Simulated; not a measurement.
**C₇H₁₀F₃GaO₂: a spread of methods and bases**

How do the results and run time of C₇H₁₀F₃GaO₂ respond when the settings are drawn wide?

Method: the settings change from run to run; program: unnamed code, Gaussian basis.

### 1 The relaxed structure

The structure was relaxed beforehand with PBE0-D4 in a triple-zeta def2 set.

SMILES `CC1=CC(C(F)(F)F)=[O+][Ga-]([CH3])([CH3])[O]1`, 23 atoms, charge 0, spin multiplicity 1.

Atoms are counted from 1 here; the program's logs count them from 0.

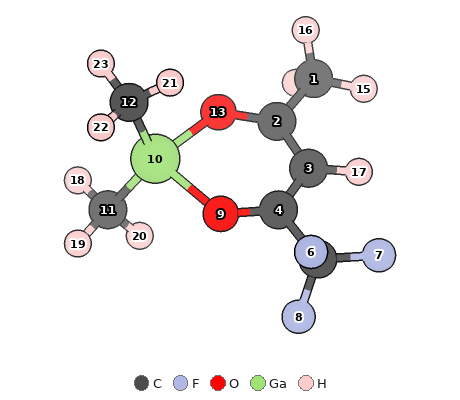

The geometry (carbon dark grey, fluorine light blue, oxygen red, gallium green, hydrogen pink); atoms are numbered from 1 in the order of the file.

Coordinates:

```
C    -1.5210   -2.3724    1.3159
C    -0.8626   -1.2023    0.6594
C    -1.6599   -0.2252    0.0326
C    -1.1385    0.8874   -0.5995
C    -2.1033    1.8885   -1.2517
F    -1.9549    3.0923   -0.7001
F    -3.3835    1.5349   -1.1203
F    -1.8418    1.9942   -2.5538
O     0.0679    1.2253   -0.7305
Ga    1.6011    0.2032   -0.0252
C     2.4853   -0.6129   -1.5717
C     2.2865    1.2144    1.5069
O     0.3961   -1.1750    0.7163
H    -1.1448   -3.2916    0.8604
H    -2.6058   -2.3417    1.2354
H    -1.2312   -2.3963    2.3692
H    -2.7306   -0.3524    0.0461
H     3.2015   -1.3749   -1.2564
H     3.0278    0.1363   -2.1524
H     1.7509   -1.0847   -2.2275
H     1.4677    1.5187    2.1618
H     2.8115    2.1142    1.1787
H     2.9864    0.6131    2.0915
```

### 2 SPW92/def2-TZVP

Options: charge +1, multiplicity 2, coordinates scaled by 1.25.

The input, in.yaml:

```yaml
crystal:
  periodic: [false, false, false]
  atoms:
    - {symbol: C, position_ang: [-1.901189, -2.965482, 1.644897]}
    - {symbol: C, position_ang: [-1.078245, -1.502900, 0.824229]}
    - {symbol: C, position_ang: [-2.074852, -0.281461, 0.040734]}
    - {symbol: C, position_ang: [-1.423145, 1.109205, -0.749364]}
    - {symbol: C, position_ang: [-2.629104, 2.360612, -1.564590]}
    - {symbol: F, position_ang: [-2.443627, 3.865365, -0.875092]}
    - {symbol: F, position_ang: [-4.229336, 1.918646, -1.400405]}
    - {symbol: F, position_ang: [-2.302249, 2.492810, -3.192297]}
    - {symbol: O, position_ang: [0.084883, 1.531601, -0.913171]}
    - {symbol: Ga, position_ang: [2.001348, 0.253958, -0.031491]}
    - {symbol: C, position_ang: [3.106628, -0.766127, -1.964655]}
    - {symbol: C, position_ang: [2.858175, 1.518046, 1.883665]}
    - {symbol: O, position_ang: [0.495077, -1.468697, 0.895357]}
    - {symbol: H, position_ang: [-1.430957, -4.114460, 1.075478]}
    - {symbol: H, position_ang: [-3.257234, -2.927169, 1.544288]}
    - {symbol: H, position_ang: [-1.539001, -2.995377, 2.961465]}
    - {symbol: H, position_ang: [-3.413284, -0.440516, 0.057651]}
    - {symbol: H, position_ang: [4.001861, -1.718688, -1.570456]}
    - {symbol: H, position_ang: [3.784732, 0.170375, -2.690510]}
    - {symbol: H, position_ang: [2.188612, -1.355909, -2.784325]}
    - {symbol: H, position_ang: [1.834588, 1.898327, 2.702291]}
    - {symbol: H, position_ang: [3.514351, 2.642692, 1.473382]}
    - {symbol: H, position_ang: [3.732970, 0.766398, 2.614421]}
basis:
  gaussian: {orbitals: def2-TZVP}
total_charge: 1
magnetization: {spin_polarized: true, initial_magnetization: 1}
hamiltonian: {xc: {name: SPW92}}
```

Command:

```console
> dft run in.yaml --threads 11 --pin off --events-out ev --progress --plain --max-ram 120832MiB --backend cuda --devices 0, --max-vram 75GiB
```

What it wrote:

```text
Functional definition: SPW92
  name "SPW92"
  cite "Dirac, Proc. Camb. Phil. Soc. 26, 376 (1930) doi:10.1017/S0305004100016108"
  cite "Slater, Phys. Rev. 81, 385 (1951) doi:10.1103/PhysRev.81.385"
  cite "Perdew & Wang, Phys. Rev. B 45, 13244 (1992) doi:10.1103/PhysRevB.45.13244"
  exchange = slater_x
  correlation = pw_c
2838 factors; their error is unknown
mean field evaluation 1: about -71758.6365 eV, gradient 9.1e1 eV
mean field evaluation 2: about -71461.4538 eV, gradient 2.4e2 eV
mean field evaluation 4: about -71786.6163 eV, gradient 2.6e1 eV
mean field evaluation 8: about -71790.5402 eV, gradient 6.7e0 eV
mean field evaluation 16: about -71790.7645 eV, gradient 3.0e-1 eV
mean field evaluation 32: about -71790.7097 eV, gradient 4.6e-3 eV
mean field evaluation 64: about -71790.3669 eV, gradient 4.6e-1 eV
mean field -71790.70965494 eV, -2638.2599183282 hartree, gradient 7.1e-5 eV, S^2 0.761741; 4 other end points of the search recorded, 0 dependent functions left out
reference -71790.70971789 eV, -2638.2599206418 hartree; 63, 62 occupied and 417, 418 virtual orbitals, 2838 factors
Total energy: -71790.70971789 eV, -2638.2599206418 hartree
```

Run time: 5.5 s. Hardware: 1 × H100 with 11 threads of AMD EPYC 7R13, shared host.

⟨S²⟩ 0.762.

### 3 CAM-B3LYP/def2-mTZVPP

Set apart from the defaults: charge -1, multiplicity 2, coordinates scaled by 1.05, D4 dispersion, the search for lower states set to off.

The input, in.yaml:

```yaml
crystal:
  periodic: [false, false, false]
  atoms:
    - {symbol: C, position_ang: [-1.596998, -2.491005, 1.381713]}
    - {symbol: C, position_ang: [-0.905726, -1.262436, 0.692353]}
    - {symbol: C, position_ang: [-1.742875, -0.236427, 0.034217]}
    - {symbol: C, position_ang: [-1.195442, 0.931732, -0.629466]}
    - {symbol: C, position_ang: [-2.208447, 1.982914, -1.314256]}
    - {symbol: F, position_ang: [-2.052646, 3.246907, -0.735077]}
    - {symbol: F, position_ang: [-3.552642, 1.611663, -1.176340]}
    - {symbol: F, position_ang: [-1.933889, 2.093960, -2.681530]}
    - {symbol: O, position_ang: [0.071302, 1.286545, -0.767063]}
    - {symbol: Ga, position_ang: [1.681132, 0.213325, -0.026453]}
    - {symbol: C, position_ang: [2.609567, -0.643547, -1.650311]}
    - {symbol: C, position_ang: [2.400867, 1.275159, 1.582278]}
    - {symbol: O, position_ang: [0.415865, -1.233706, 0.752100]}
    - {symbol: H, position_ang: [-1.202004, -3.456147, 0.903402]}
    - {symbol: H, position_ang: [-2.736076, -2.458822, 1.297202]}
    - {symbol: H, position_ang: [-1.292761, -2.516117, 2.487631]}
    - {symbol: H, position_ang: [-2.867159, -0.370033, 0.048426]}
    - {symbol: H, position_ang: [3.361564, -1.443698, -1.319183]}
    - {symbol: H, position_ang: [3.179175, 0.143115, -2.260028]}
    - {symbol: H, position_ang: [1.838434, -1.138963, -2.338833]}
    - {symbol: H, position_ang: [1.541054, 1.594595, 2.269924]}
    - {symbol: H, position_ang: [2.952055, 2.219861, 1.237641]}
    - {symbol: H, position_ang: [3.135695, 0.643775, 2.196113]}
basis:
  gaussian: {orbitals: def2-mTZVPP}
total_charge: -1
magnetization: {spin_polarized: true, initial_magnetization: 1}
hamiltonian: {xc: {name: CAM-B3LYP}, dispersion: d4}
scf: {lower_state_search: off}
output: {forces: true}
```

Same command.

What it wrote, cut to the lines that bear on the results:

```text
Functional definition: CAM-B3LYP
  name "CAM-B3LYP"
  cite "Yanai, Tew & Handy, Chem. Phys. Lett. 393, 51 (2004) doi:10.1016/j.cplett.2004.06.011"
  cite "Iikura, Tsuneda, Yanai & Hirao, J. Chem. Phys. 115, 3540 (2001) doi:10.1063/1.1383587"
  cite "Becke, Phys. Rev. A 38, 3098 (1988) doi:10.1103/PhysRevA.38.3098"
  cite "Lee, Yang & Parr, Phys. Rev. B 37, 785 (1988) doi:10.1103/PhysRevB.37.785"
  cite "Vosko, Wilk & Nusair, Can. J. Phys. 58, 1200 (1980) doi:10.1139/p80-159"
[...]
  # Exact exchange under (alpha + beta erf(omega r))/r, Becke's under what is left of 1/r.
[...]
3035 factors; their error is unknown
810 factors; integrals over basis functions are off by at most 9.5e-6 eV
[...]
mean field -72049.94997141 eV, -2647.7868242393 hartree, gradient 4.4e-6 eV, S^2 0.796923; 0 other end points of the search recorded, 0 dependent functions left out
[...]
Atom 15 at    -1.292761    -2.516117     2.487631 Å, force    -0.486578    -0.038688    -1.433744 eV/Å
Atom 16 at    -2.867159    -0.370033     0.048426 Å, force     1.649289     0.198594    -0.022809 eV/Å
Atom 17 at     3.361564    -1.443698    -1.319183 Å, force    -1.030141     1.097546    -0.479335 eV/Å
Atom 18 at     3.179175     0.143115    -2.260028 Å, force    -0.775620    -1.103387     0.820959 eV/Å
Atom 19 at     1.838434    -1.138963    -2.338833 Å, force     1.035145     0.762100     1.088931 eV/Å
Atom 20 at     1.541054     1.594595     2.269924 Å, force     1.174990    -0.526442    -1.086838 eV/Å
Atom 21 at     2.952055     2.219861     1.237641 Å, force    -0.753162    -1.293734     0.501761 eV/Å
Atom 22 at     3.135695     0.643775     2.196113 Å, force    -1.008807     0.888386    -0.829498 eV/Å
Dipole moment:     0.322105    -0.080632     0.069129 e Å
Checks for a lower state left out: stability, starts, cluster_reference, orbital_swaps, neighbouring_geometries, increment
```

Wall time 2.7 s (1 × H100 with 11 threads of AMD EPYC 7R13, shared host).

Largest force 2.808 eV/Å, ⟨S²⟩ 0.797.

### 4 PBEsol/6-31G*

This run has charge -1, multiplicity 2, D3(BJ) with three-body dispersion.

The input, in.yaml:

```yaml
crystal:
  periodic: [false, false, false]
  atoms:
    - {symbol: C, position_ang: [-1.520951, -2.372386, 1.315917]}
    - {symbol: C, position_ang: [-0.862596, -1.202320, 0.659384]}
    - {symbol: C, position_ang: [-1.659881, -0.225169, 0.032587]}
    - {symbol: C, position_ang: [-1.138516, 0.887364, -0.599491]}
    - {symbol: C, position_ang: [-2.103283, 1.888489, -1.251672]}
    - {symbol: F, position_ang: [-1.954901, 3.092292, -0.700074]}
    - {symbol: F, position_ang: [-3.383468, 1.534917, -1.120324]}
    - {symbol: F, position_ang: [-1.841799, 1.994248, -2.553838]}
    - {symbol: O, position_ang: [0.067906, 1.225281, -0.730536]}
    - {symbol: Ga, position_ang: [1.601078, 0.203167, -0.025193]}
    - {symbol: C, position_ang: [2.485302, -0.612902, -1.571724]}
    - {symbol: C, position_ang: [2.286540, 1.214437, 1.506932]}
    - {symbol: O, position_ang: [0.396061, -1.174958, 0.716285]}
    - {symbol: H, position_ang: [-1.144766, -3.291568, 0.860383]}
    - {symbol: H, position_ang: [-2.605787, -2.341735, 1.235430]}
    - {symbol: H, position_ang: [-1.231201, -2.396302, 2.369172]}
    - {symbol: H, position_ang: [-2.730627, -0.352412, 0.046120]}
    - {symbol: H, position_ang: [3.201489, -1.374950, -1.256365]}
    - {symbol: H, position_ang: [3.027785, 0.136300, -2.152408]}
    - {symbol: H, position_ang: [1.750889, -1.084727, -2.227460]}
    - {symbol: H, position_ang: [1.467670, 1.518661, 2.161833]}
    - {symbol: H, position_ang: [2.811481, 2.114153, 1.178705]}
    - {symbol: H, position_ang: [2.986376, 0.613119, 2.091537]}
basis:
  gaussian: {orbitals: "6-31G*"}
total_charge: -1
magnetization: {spin_polarized: true, initial_magnetization: 1}
hamiltonian: {xc: {name: PBEsol}, dispersion: d3bjatm}
output: {forces: true}
```

Command:

```console
> dft run in.yaml --threads 11 --pin off --events-out ev --progress --plain --max-ram 120832MiB --backend cpu
```

What it wrote, cut to the lines that bear on the results:

```text
Functional definition: PBEsol
  name "PBEsol"
  cite "Perdew et al., Phys. Rev. Lett. 100, 136406 (2008) doi:10.1103/PhysRevLett.100.136406"
  cite "Perdew, Burke & Ernzerhof, Phys. Rev. Lett. 77, 3865 (1996) doi:10.1103/PhysRevLett.77.3865"
  parent pbesol
[...]
2635 factors; their error is unknown
[...]
mean field -71901.80907362 eV, -2642.3427466591 hartree, gradient 1.4e-5 eV, S^2 0.755034; 1 other end points of the search recorded, 0 dependent functions left out
[...]
reference -71901.80913101 eV, -2642.3427487678 hartree; 64, 63 occupied and 171, 172 virtual orbitals, 2635 factors
Total energy: -71902.07352609 eV, -2642.3524651078 hartree
Atom 0 at    -1.520951    -2.372386     1.315917 Å, force     0.420226     0.395336    -0.210826 eV/Å
Atom 1 at    -0.862596    -1.202320     0.659384 Å, force    -4.376783     0.531460    -0.566819 eV/Å
[...]
Atom 13 at    -1.144766    -3.291568     0.860383 Å, force     0.121525    -0.751698    -0.143828 eV/Å
Atom 14 at    -2.605787    -2.341735     1.235430 Å, force    -0.550392     0.011325    -0.038099 eV/Å
Atom 15 at    -1.231201    -2.396302     2.369172 Å, force     0.070677    -0.228986     0.737478 eV/Å
Atom 16 at    -2.730627    -0.352412     0.046120 Å, force    -0.605098    -0.073184     0.007985 eV/Å
Atom 17 at     3.201489    -1.374950    -1.256365 Å, force     0.332519    -0.346421     0.125030 eV/Å
Atom 18 at     3.027785     0.136300    -2.152408 Å, force     0.257063     0.327613    -0.276441 eV/Å
Atom 19 at     1.750889    -1.084727    -2.227460 Å, force    -0.388733    -0.124704    -0.134755 eV/Å
Atom 20 at     1.467670     1.518661     2.161833 Å, force    -0.406571     0.035003     0.135610 eV/Å
Atom 21 at     2.811481     2.114153     1.178705 Å, force     0.247287     0.414372    -0.131068 eV/Å
Atom 22 at     2.986376     0.613119     2.091537 Å, force     0.323473    -0.256478     0.275570 eV/Å
Dipole moment:     0.213406     0.109492    -0.050630 e Å
```

It took 3.4 s on 11 threads of AMD EPYC 7R13, shared host.

Largest force 5.023 eV/Å, ⟨S²⟩ 0.755.

### 5 wPBEh/def2-SVP

Set apart from the defaults: finite nuclei, high accuracy, the search for lower states set to full.

in.yaml: that of step 4 with these lines changed.

```diff
@@ -27,6 +27,6 @@
 basis:
-  gaussian: {orbitals: "6-31G*"}
-total_charge: -1
-magnetization: {spin_polarized: true, initial_magnetization: 1}
-hamiltonian: {xc: {name: PBEsol}, dispersion: d3bjatm}
+  gaussian: {orbitals: def2-SVP, nuclear_model: gaussian}
+hamiltonian: {xc: {name: wPBEh}}
+accuracy: high
+scf: {lower_state_search: full}
 output: {forces: true}
```

The command is unchanged.

What it wrote, cut to the lines that bear on the results:

```text
Functional definition: wPBEh
  name "wPBEh"
  cite "Heyd, Scuseria & Ernzerhof, J. Chem. Phys. 118, 8207 (2003) doi:10.1063/1.1564060"
  cite "Krukau, Vydrov, Izmaylov & Scuseria, J. Chem. Phys. 125, 224106 (2006) doi:10.1063/1.2404663"
  cite "Heyd & Scuseria, J. Chem. Phys. 120, 7274 (2004) doi:10.1063/1.1668634"
  cite "Ernzerhof & Perdew, J. Chem. Phys. 109, 3313 (1998) doi:10.1063/1.476928"
  cite "Perdew, Burke & Ernzerhof, Phys. Rev. Lett. 77, 3865 (1996) doi:10.1103/PhysRevLett.77.3865"
  parent pbe
[...]
5953 factors; integrals over basis functions are off by at most 1.4e-7 eV
170 factors; integrals over basis functions are off by at most 2.2e-9 eV
[...]
mean field -71999.46695512 eV, -2645.9316076091 hartree, gradient 3.5e-8 eV, S^2 0.000000; 0 other end points of the search recorded, 0 dependent functions left out
[...]
Atom 13 at    -1.144766    -3.291568     0.860383 Å, force     0.102204    -0.242180    -0.101750 eV/Å
Atom 14 at    -2.605787    -2.341735     1.235430 Å, force    -0.287892    -0.012079    -0.009141 eV/Å
Atom 15 at    -1.231201    -2.396302     2.369172 Å, force     0.080674    -0.022201     0.269482 eV/Å
Atom 16 at    -2.730627    -0.352412     0.046120 Å, force    -0.347169    -0.018753    -0.009497 eV/Å
Atom 17 at     3.201489    -1.374950    -1.256365 Å, force     0.193525    -0.204810     0.092438 eV/Å
Atom 18 at     3.027785     0.136300    -2.152408 Å, force     0.145496     0.209663    -0.152565 eV/Å
Atom 19 at     1.750889    -1.084727    -2.227460 Å, force    -0.200037    -0.129046    -0.178877 eV/Å
Atom 20 at     1.467670     1.518661     2.161833 Å, force    -0.223028     0.083031     0.179045 eV/Å
Atom 21 at     2.811481     2.114153     1.178705 Å, force     0.141558     0.242707    -0.097327 eV/Å
Atom 22 at     2.986376     0.613119     2.091537 Å, force     0.189743    -0.168072     0.153560 eV/Å
Dipole moment:    -0.194844    -0.546893     0.314108 e Å
```

It took 12 s on 11 threads of AMD EPYC 7R13, shared host; peak memory 2.8 GiB.

Largest force 0.446 eV/Å, dipole 3.17 D.

### 6 wB97X/aug-cc-pVDZ

Options: atoms shaken by 0.15 Å, high accuracy.

The input, in.yaml:

```yaml
crystal:
  periodic: [false, false, false]
  atoms:
    - {symbol: C, position_ang: [-1.312680, -2.340952, 1.356432]}
    - {symbol: C, position_ang: [-0.799649, -0.938580, 0.503789]}
    - {symbol: C, position_ang: [-1.567813, -0.418492, 0.218608]}
    - {symbol: C, position_ang: [-0.929037, 1.078910, -0.550951]}
    - {symbol: C, position_ang: [-1.914440, 1.694628, -1.386032]}
    - {symbol: F, position_ang: [-1.754779, 3.070334, -0.700526]}
    - {symbol: F, position_ang: [-3.506011, 1.787114, -1.051753]}
    - {symbol: F, position_ang: [-1.771152, 2.207043, -2.551426]}
    - {symbol: O, position_ang: [0.288427, 1.302530, -0.847888]}
    - {symbol: Ga, position_ang: [1.561714, 0.006348, 0.000257]}
    - {symbol: C, position_ang: [2.529820, -0.610902, -1.743842]}
    - {symbol: C, position_ang: [2.303402, 1.138781, 1.421770]}
    - {symbol: O, position_ang: [0.472003, -1.114994, 0.796419]}
    - {symbol: H, position_ang: [-0.993526, -3.527194, 0.775863]}
    - {symbol: H, position_ang: [-2.479089, -2.527612, 1.101333]}
    - {symbol: H, position_ang: [-1.497562, -2.303702, 2.371973]}
    - {symbol: H, position_ang: [-2.738645, -0.427280, -0.053751]}
    - {symbol: H, position_ang: [2.926810, -1.492296, -1.372675]}
    - {symbol: H, position_ang: [3.057653, -0.010654, -2.273669]}
    - {symbol: H, position_ang: [2.101592, -1.285862, -2.141196]}
    - {symbol: H, position_ang: [1.201799, 1.304815, 2.031536]}
    - {symbol: H, position_ang: [2.956709, 2.299252, 1.100738]}
    - {symbol: H, position_ang: [2.942306, 0.583740, 2.187285]}
basis:
  gaussian: {orbitals: aug-cc-pVDZ}
hamiltonian: {xc: {name: wB97X}}
accuracy: high
output: {forces: true}
```

Command:

```console
> dft run in.yaml --threads 11 --pin off --events-out ev --progress --plain --max-ram 120832MiB --backend cuda --devices 0, --max-vram 75GiB
```

What it wrote, cut to the lines that bear on the results:

```text
Functional definition: wB97X
  name "wB97X"
  cite "Chai & Head-Gordon, J. Chem. Phys. 128, 084106 (2008) doi:10.1063/1.2834918"
  cite "Becke, J. Chem. Phys. 107, 8554 (1997) doi:10.1063/1.475007"
[...]
  # The coefficients of nought are those of the uniform gas.
[...]
      + exact_x_lr(omega)
[...]
      + integral(e_c_pw_opposite_spin*poly(b97_u_opposite, 1, cos1, cos2, cos3, cos4))
7936 factors; integrals over basis functions are off by at most 1.4e-8 eV
1259 factors; integrals over basis functions are off by at most 2.4e-9 eV
[...]
mean field -72023.46125299 eV, -2646.8133817918 hartree, gradient 6.1e-8 eV, S^2 0.000000; 0 other end points of the search recorded, 0 dependent functions left out
[...]
reference -72023.46123833 eV, -2646.8133812532 hartree; 63, 63 occupied and 339, 339 virtual orbitals, 7936 factors
Total energy: -72023.46123833 eV, -2646.8133812532 hartree
[...]
Atom 13 at    -0.993526    -3.527194     0.775863 Å, force    -0.048458     4.092288     2.287047 eV/Å
Atom 14 at    -2.479089    -2.527612     1.101333 Å, force     1.963240     0.687808     0.082946 eV/Å
Atom 15 at    -1.497562    -2.303702     2.371973 Å, force     1.177817     0.421937     2.828824 eV/Å
Atom 16 at    -2.738645    -0.427280    -0.053751 Å, force     3.061283    -0.070304     1.228492 eV/Å
Atom 17 at     2.926810    -1.492296    -1.372675 Å, force     3.826030    -1.409464     2.335162 eV/Å
Atom 18 at     3.057653    -0.010654    -2.273669 Å, force     3.979881     3.942162    -3.573206 eV/Å
Atom 19 at     2.101592    -1.285862    -2.141196 Å, force    -8.411710    -7.931870    -7.878178 eV/Å
Atom 20 at     1.201799     1.304815     2.031536 Å, force     3.145688     0.292101    -1.390075 eV/Å
Atom 21 at     2.956709     2.299252     1.100738 Å, force    -2.463041    -3.784216     1.148117 eV/Å
Atom 22 at     2.942306     0.583740     2.187285 Å, force    -0.596617     0.695750    -0.955751 eV/Å
Dipole moment:    -0.374464    -0.598791    -0.136910 e Å
```

Wall time 12 s (1 × H100 with 11 threads of AMD EPYC 7R13, shared host); peak host memory 2.4 GiB.

Largest force 67.512 eV/Å, dipole 3.46 D.

(Continued in part 2 of 2.)
